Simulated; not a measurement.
## Single-point calculation, with input and output: ZnSe

- system: ZnSe (2 atoms in the cell)
- method: DFT, RPBE, plane waves, PAW, no spin polarisation

The structure was made by swapping elements on the sites of another compound; it need not be a known phase. Figures and captions count atoms from 1; the log counts them from 0 in places.

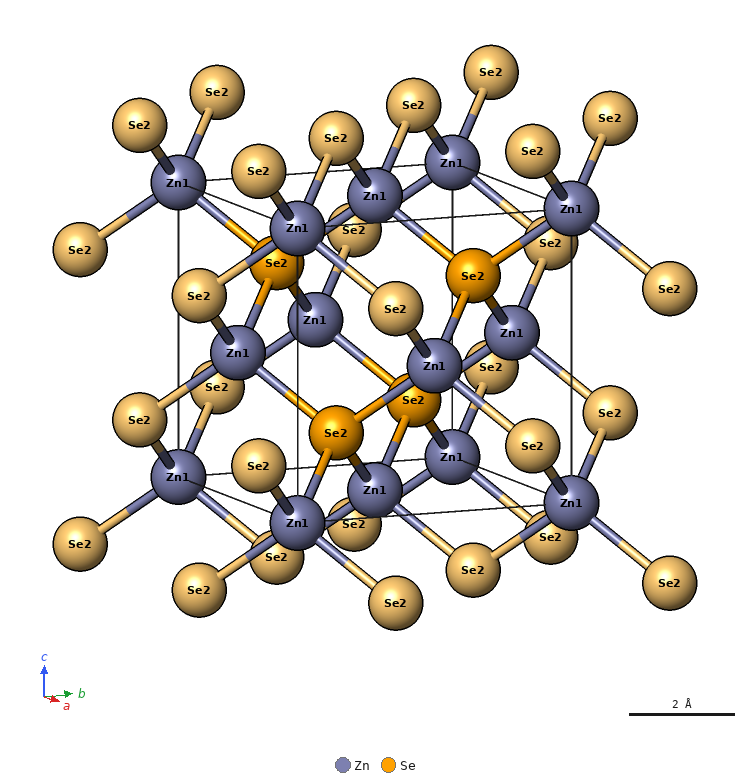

Figure 1. The input geometry (ball-and-stick view of the cell 4 times as large as that of the calculation, set on its symmetry axes, seen slightly off an axis; neighbours outside the cell are drawn fainter; atoms are numbered from 1 in the order of the input).

## Input file
```yaml
crystal:
  lattice:
    - [0.0, 2.8666970726, 2.8666970726]
    - [2.8666970726, 0.0, 2.8666970726]
    - [2.8666970726, 2.8666970726, 0.0]
  atoms:
    - { symbol: Zn, position: [0.0, 0.0, 0.0] }
    - { symbol: Se, position: [0.25, 0.25, 0.25] }
basis:
  ecutwfc: 420
  ecutrho_ratio: 9
kpoints:
  mp_grid: { grid: [8, 8, 8] }
hamiltonian:
  xc: rpbe
scf:
  occupations: { method: gaussian, width: 0.02 }
output:
  forces: true
  eigenvalues: true
  stress: true
```

Machine: 1 thread of Intel Xeon (Granite Rapids), 32 GiB of memory available, shared host.

Launched with:
```bash
dft run input.yaml --threads 1 --pin off --max-ram 2560MiB --backend cpu --events-out ev --progress --plain --runs-dir out
```

## What the program printed
```
Engine: dft, x86_64-unknown-linux-gnu
Pseudopotentials: kind: paw
Pseudopotential: Zn, paw, valence charge 12, recommended cutoff 420 eV (normal), Zn.paw
Pseudopotential: Se, paw, valence charge 16, recommended cutoff 420 eV (normal), Se.paw
Functional definition: RPBE
  parameter kappa = 0.804
  parameter beta = 0.06672455060314922
  exchange = rpbe_x(kappa = kappa, mu = beta*pi^2/3)
  correlation = pbe_c(beta = beta)
Crystal: 2 atoms, lattice volume = 47.117 Å³
Basis set: ecut = 420 eV, 941 PW (Γ), exchange–correlation on 90×90×90 points (8 copies of the dense FFT grid, shifted against one another)
Bands: 18, of which v1, the nominal top of the filled ones, is band 14 counted from 1 (13 counted from 0)
Symmetry: 24 space group operations
Space group: F-43m (ITA 216), of the structure as read, at distance tolerance 3.6e-5 Å
k-points: 29 of 512 (time reversal used)
Non-local potential: Zn, projectors of the file, l = 0: 2, l = 1: 2, l = 2: 3, l = 3: 1
Non-local potential: Se, projectors of the file, l = 0: 2, l = 1: 2, l = 2: 3, l = 3: 1
PAW form: soft (Blöchl's): semilocal exchange-correlation on the pseudo side does not see the compensation charge
PAW frozen core: Zn, regenerated for the run's functional, and the local potential with it (the file was generated under x = pbe(κ = 0.804, μ = 0.2195149727645171), c = pbe(β = 0.06672455060314922))
PAW frozen core: Se, regenerated for the run's functional, and the local potential with it (the file was generated under x = pbe(κ = 0.804, μ = 0.2195149727645171), c = pbe(β = 0.06672455060314922))
PAW one-centre angular grid: Zn, 590 points (default); XC on 64 Gauss nodes
PAW one-centre angular grid: Se, 590 points (default); XC on 64 Gauss nodes
Initial density: superposition of atomic densities (neutral atoms: chi_scale 0, normalization atom), corrected by the library's trained network
Initial wavefunctions: pseudopotential atomic-orbital guess
Functional: x = rpbe, c = pbe(β = 0.06672455060314922)
SCF iter   1: F=—  HF=-8801.017437 eV  |F-HF|=—  |Δ(HF+E_count)|=         —  Δρ=3.28e-3  dr2=2.35e-3  ethr=1.77e-3  ⟨swp⟩=6.0  Hψ=2667  notcnv=0
preconditioner: auto → none  [insulator: Δε(μ)=1.319 eV  Ē_g=11.848 eV  σ=0.020 eV  W_gap=1.00  n_scr=14 (ndim 8)  ℏωp=23.0 eV  f_vac=0.129  D(μ)=0.00/eV (n_scr^D=0)  ε∞_Penn≈4.8]
SCF iter   2: F=—  HF=-8801.016874 eV  |F-HF|=—  |Δ(HF+E_count)|=   5.63e-4  Δρ=1.37e-3  dr2=6.01e-4  ethr=8.40e-6  ⟨swp⟩=2.2  Hψ=1254  notcnv=0
SCF iter   3: F=—  HF=-8801.016607 eV  |F-HF|=—  |Δ(HF+E_count)|=   2.67e-4  Δρ=6.85e-4  dr2=1.03e-4  ethr=2.15e-6  ⟨swp⟩=2.0  Hψ=857  notcnv=0
SCF iter   4: F=—  HF=-8801.016657 eV  |F-HF|=—  |Δ(HF+E_count)|=   5.02e-5  Δρ=1.65e-4  dr2=1.55e-5  ethr=3.68e-7  ⟨swp⟩=2.5  Hψ=838  notcnv=0
SCF iter   5: F=—  HF=-8801.016660 eV  |F-HF|=—  |Δ(HF+E_count)|=   2.37e-6  Δρ=2.74e-5  dr2=5.50e-7  ethr=5.53e-8  ⟨swp⟩=2.4  Hψ=908  notcnv=0
SCF iter   6: F=-8801.016660 eV  HF=-8801.016660 eV  |F-HF|=1.64e-11  |Δ(HF+E_count)|=   6.04e-8  Δρ=6.61e-6  dr2=1.93e-8  ethr=3.57e-10  ⟨swp⟩=5.9  Hψ=2519  notcnv=0
SCF 1 converged in 6 iterations: F = -8801.016660 eV  dr2 = 1.93e-8
  greatest PAW one-centre occupation: 1.000 electrons in one spin orbital (limit 2), on the Se atom at site 1 (counted from 0), in its partial waves of l = 2
```

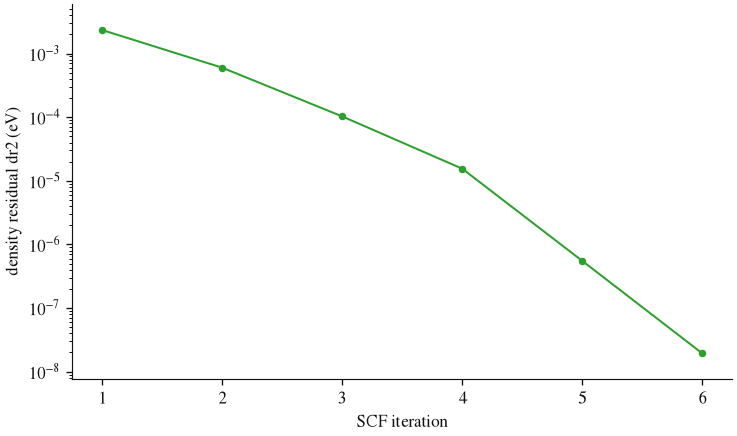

Figure 2. Convergence of the self-consistent field: density residual dr2 against the SCF iteration. The residual falls at every step.

```
SCF converged after 6 iterations
Free energy (F): -8801.016660 eV
Harris-Foulkes:  -8801.016660 eV  (|F-HF|=1.64e-11)
Internal energy: -8801.016660 eV  (E = F + TS)
E sigma→0 (E₀):  -8801.016660 eV
Fermi energy:    7.088734 eV
--- Per-component energies (eV) ---
  E_band       = -387.342337
  E_kinetic    = 249.191860
  E_local      = -4442.198151  (includes V_loc(G=0)·N_el)
  E_nonlocal   = 17.046334
  E_hartree    = 2057.143936
  E_xc         = -241.603755
  E_vxc        = -149.087788  (∫ρ·V_xc dr)
  E_paw        = -3750.529918  (= ΣΔE_a)
  E_vpaw       = -176.585228  (= ΣTr[D̂ρ^β])
  E_aug_tail   = 0.000019  (compensation charges beyond the density's cutoff)
  E_ewald      = -2689.718390
  E_core_change = -0.348594  (= ΣΔE_core)
  E_smearing   = -0.000000  (= −TS)
  E_closure    = 0.000000  (closes the sum)
  Σ components = -8801.016660   (vs F -8801.016660, Δ=0.00e0)
--- Forces (eV/Å), atoms counted from 1 ---
  atom   1  Zn     0.00000000    -0.00000000     0.00000000
  atom   2  Se    -0.00000000     0.00000000    -0.00000000
  max |Σ_I F_I| component: 1.48e-16 eV/Å
--- Stress (GPa, compression-positive) ---
        2.125652       0.000000      -0.000000
        0.000000       2.125652       0.000000
        0.000000       0.000000       2.125652
  P = ⅓ Tr σ = 2.1257 GPa (21.257 kbar)
--- Band table (eV; the first three rows and the last of 29) ---
  k-point 0: bands = ["-40.2895", "-40.2895", "-40.2895", "-40.2856", "-40.2856", "-6.5741", "0.0435", "0.0435", "0.0435", "0.3862", "0.3862", "6.4295", "6.4295", "6.4295", "7.7477", "12.3083", "12.3083", "12.3083"]
  k-point 1: bands = ["-40.2894", "-40.2894", "-40.2894", "-40.2856", "-40.2856", "-6.4806", "0.0533", "0.0581", "0.0581", "0.3851", "0.3851", "5.1766", "6.2884", "6.2884", "8.7012", "12.2553", "12.5497", "12.5497"]
  k-point 2: bands = ["-40.2894", "-40.2894", "-40.2894", "-40.2856", "-40.2856", "-6.2386", "0.0905", "0.0905", "0.1137", "0.3866", "0.3866", "3.5196", "5.9846", "5.9846", "9.2076", "12.9186", "12.9186", "13.0275"]
  k-point 28: bands = ["-40.2894", "-40.2893", "-40.2892", "-40.2856", "-40.2855", "-5.5961", "0.1602", "0.2349", "0.3589", "0.3605", "0.6598", "1.9528", "3.8410", "3.9597", "11.8795", "12.0446", "13.4292", "14.2837"]
```

## Summary

```json
{"quantity": "outcome", "value": "converged"}
{"quantity": "space group (tolerance 0.01 Å)", "value": "F-43m (216)"}
{"quantity": "electrons treated", "value": "28"}
{"quantity": "free energy", "value": "−8801.0167 eV"}
{"quantity": "Fermi energy", "value": "7.089 eV"}
{"quantity": "gap on the k-point mesh", "value": "1.32 eV"}
{"quantity": "pressure", "value": "2.13 GPa"}
{"quantity": "largest force (length of the vector)", "value": "under 0.001 eV/Å"}
{"quantity": "wall time", "value": "1.5 s"}
{"quantity": "peak memory", "value": "0.45 GiB"}
```

## Remarks

Settings chosen away from the usual ones: hamiltonian.xc set to rpbe (from pbe); basis.ecutrho_ratio set to 9.
